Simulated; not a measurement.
The coordinates of a crystal:

```xyz
8
Lattice="6.1701 0.0000 0.0000 0.0000 6.1701 0.0000 0.0000 0.0000 6.1701" Properties=species:S:1:pos:R:3 pbc="T T T"
Cd    0.0000    0.0000    0.0000
Te    1.5425    1.5425    1.5425
Cd    0.0000    3.0851    3.0851
Te    1.5425    4.6276    4.6276
Cd    3.0851    0.0000    3.0851
Te    4.6276    1.5425    4.6276
Cd    3.0851    3.0851    0.0000
Te    4.6276    4.6276    1.5425
```

Q: Interpret the file: composition, symmetry and coordination.

A: Chemical formula CdTe. Space group F-43m (No. 216), lattice face-centred cubic. Its structure type: zinc blende (sphalerite type). Cell content 4 Cd, 4 Te; Z = 4. The polyhedra are CdTe4 tetrahedra; they share corners. The Cd atoms are each bonded to four Te in a tetrahedral arrangement at 2.67 Å. Each Te is bonded to four Cd in a tetrahedral arrangement at 2.67 Å. The bonds build a three-dimensional framework.

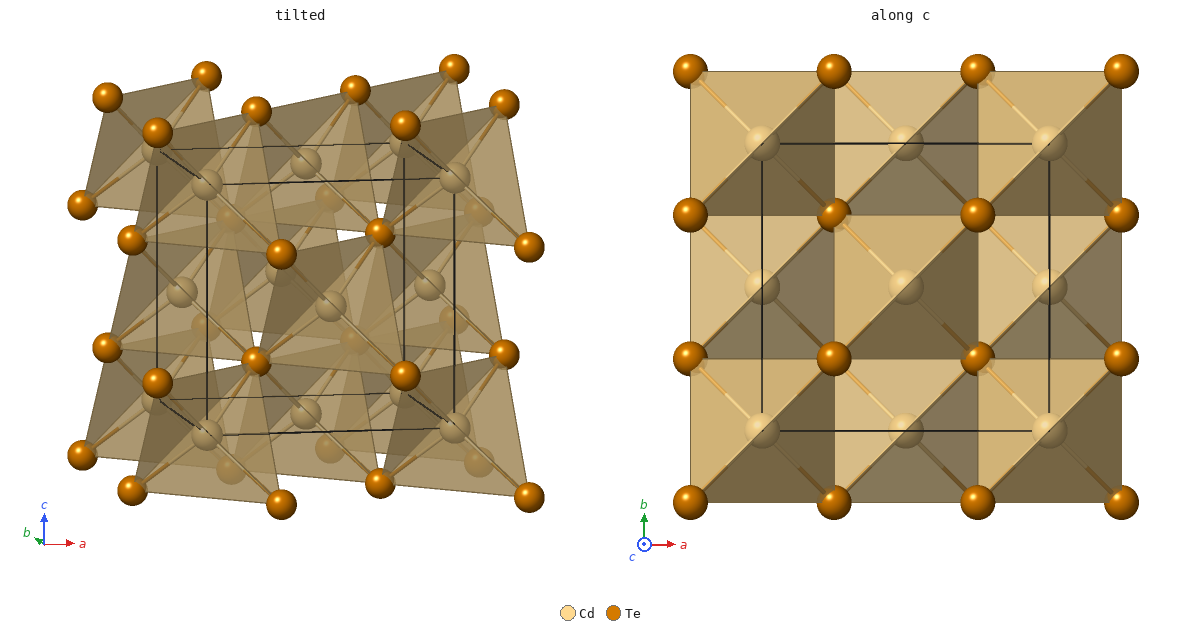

Polyhedral drawing of the structure, looking slightly off an axis and along the c axis. The outline marks the conventional unit cell. Some atoms of the next cells are drawn as well.

The structure comes from a structure as deposited in the Crystallography Open Database. It was relaxed with DFT PBEsol, scalar-relativistic, plane waves, PAW under a constraint or pressure on the cell, so some stress remains.

At this level of theory the cell isn't at rest (compressed, at 9 GPa), so its distances can differ from those at equilibrium, the more so the softer the solid.

Run time: the PBEsol cell relaxation behind this (2 atoms in its input) needed 40 s on one thread of Arm Neoverse N1, with a peak memory of 0.43 GiB. The command was `dft run input.yaml --threads 1 --pin off --max-ram 1228MiB --backend cpu --events-out ev --progress --plain --runs-dir out`. The host was shared with other jobs. The program was a development build.
